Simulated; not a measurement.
**C$_{6}$H$_{11}$BrN$_{2}$ (charge +1): single-point calculation**

C$_{6}$H$_{11}$BrN$_{2}$ (1-ethyl-3-methylimidazolium bromide), charge +1, multiplicity 2, computed with UKS PBE-D4/def2-TZVP.

The geometry comes from this level: r2SCAN-D4/def2-SVP.

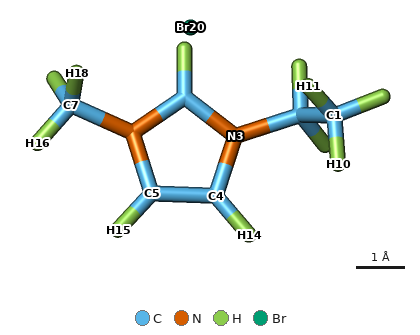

*The structure (stick view, seen at a tilt; atoms are numbered from 1 in the order of the input).*

Bond lengths as drawn: C–C 1.36 to 1.52 Å, C–H 1.08 to 1.11 Å and C–N 1.35 to 1.46 Å.

Summary

| quantity | value |
| --- | --- |
| outcome | converged |
| total energy | −79401.9171 eV |
| mean-field energy | −79401.3743 eV |
| dispersion energy | −0.5429 eV |
| ⟨S²⟩ | 0.752 |
| SCF solution under orbital rotations | stable |
| HOMO (either spin) | −10.46 eV |
| LUMO (either spin) | −10.05 eV |
| hardware | 4 threads of Arm Neoverse V2, 23 GiB of memory available, shared host |
| wall time | 16 s (CPU time 58 s) |
| peak memory | 0.89 GiB |

Input
```yaml
crystal:
  periodic: [false, false, false]
  atoms:
    - {symbol: C, position_ang: [2.690719, 0.232901, 0.443513]}
    - {symbol: C, position_ang: [1.889571, -0.196145, -0.775951]}
    - {symbol: N, position_ang: [0.492160, -0.476123, -0.448710]}
    - {symbol: C, position_ang: [0.045901, -1.471581, 0.406574]}
    - {symbol: C, position_ang: [-1.291391, -1.276591, 0.586607]}
    - {symbol: N, position_ang: [-1.652242, -0.168843, -0.161866]}
    - {symbol: C, position_ang: [-2.900614, 0.563158, -0.068400]}
    - {symbol: C, position_ang: [-0.531960, 0.367715, -0.696559]}
    - {symbol: H, position_ang: [3.717585, 0.485973, 0.139234]}
    - {symbol: H, position_ang: [2.746235, -0.574903, 1.189967]}
    - {symbol: H, position_ang: [2.214970, 1.114081, 0.903520]}
    - {symbol: H, position_ang: [1.876700, 0.604187, -1.530521]}
    - {symbol: H, position_ang: [2.311818, -1.096546, -1.253668]}
    - {symbol: H, position_ang: [0.711738, -2.236732, 0.796362]}
    - {symbol: H, position_ang: [-2.020012, -1.834186, 1.169025]}
    - {symbol: H, position_ang: [-3.632301, -0.047054, 0.474925]}
    - {symbol: H, position_ang: [-3.289424, 0.786243, -1.072430]}
    - {symbol: H, position_ang: [-2.690085, 1.505283, 0.471541]}
    - {symbol: H, position_ang: [-0.515371, 1.159085, -1.438179]}
    - {symbol: Br, position_ang: [-0.174017, 2.560067, 0.865045]}
basis:
  gaussian: {orbitals: def2-TZVP, initial_orbitals: start.molden}
total_charge: 1
magnetization: {spin_polarized: true, initial_magnetization: 1}
hamiltonian: {xc: pbe, dispersion: d4}
scf: {omitted_lower_state_checks: [starts]}
output: {orbitals: {seedname: orbitals}}
```

Launched with:
```bash
dft run in.yaml --threads 4 --pin off --events-out ev --progress --plain --max-ram 6963MiB
```

Output
```
Functional definition: PBE
  name "PBE"
  cite "Perdew, Burke & Ernzerhof, Phys. Rev. Lett. 77, 3865 (1996) doi:10.1103/PhysRevLett.77.3865"
  parent pbe
  parameter kappa = 0.804
  parameter beta = 0.06672455060314922
  exchange = pbe_x(kappa = kappa, mu = beta*pi^2/3)
  correlation = pbe_c(beta = beta)
these checks for a lower state are left out or cut short: starts
2250 factors; their error is unknown
mean field evaluation 1: about -79401.2540 eV, gradient 1.0e1 eV
mean field evaluation 2: about -79401.4561 eV, gradient 2.8e-1 eV
mean field evaluation 4: about -79401.3742 eV, gradient 1.4e-2 eV
mean field evaluation 8: about -79401.3742 eV, gradient 1.8e-5 eV
mean field -79401.37422011 eV, -2917.9466824046 hartree, gradient 1.8e-5 eV, S^2 0.752406; 0 other end points of the search recorded, 0 dependent functions left out
reference -79401.37426996 eV, -2917.9466842364 hartree; 48, 47 occupied and 314, 315 virtual orbitals, 2250 factors
Total energy: -79401.91712421 eV, -2917.9666337624 hartree
Checks for a lower state left out: starts
```

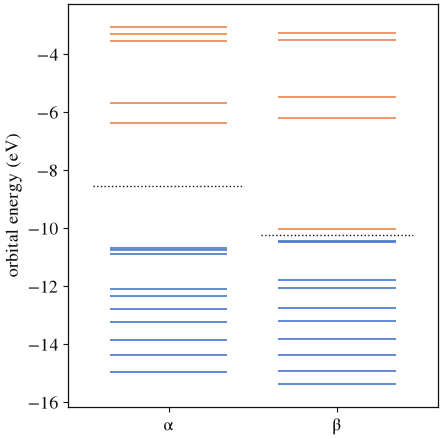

*Orbital energies near the frontier for α and β spins; the dotted line parts filled from empty levels, and levels within 0.02 eV of each other stand side by side.*

α: highest filled −10.71 eV, lowest empty −6.38 eV, 4.33 eV apart; β: highest filled −10.46 eV, lowest empty −10.05 eV, 0.41 eV apart.
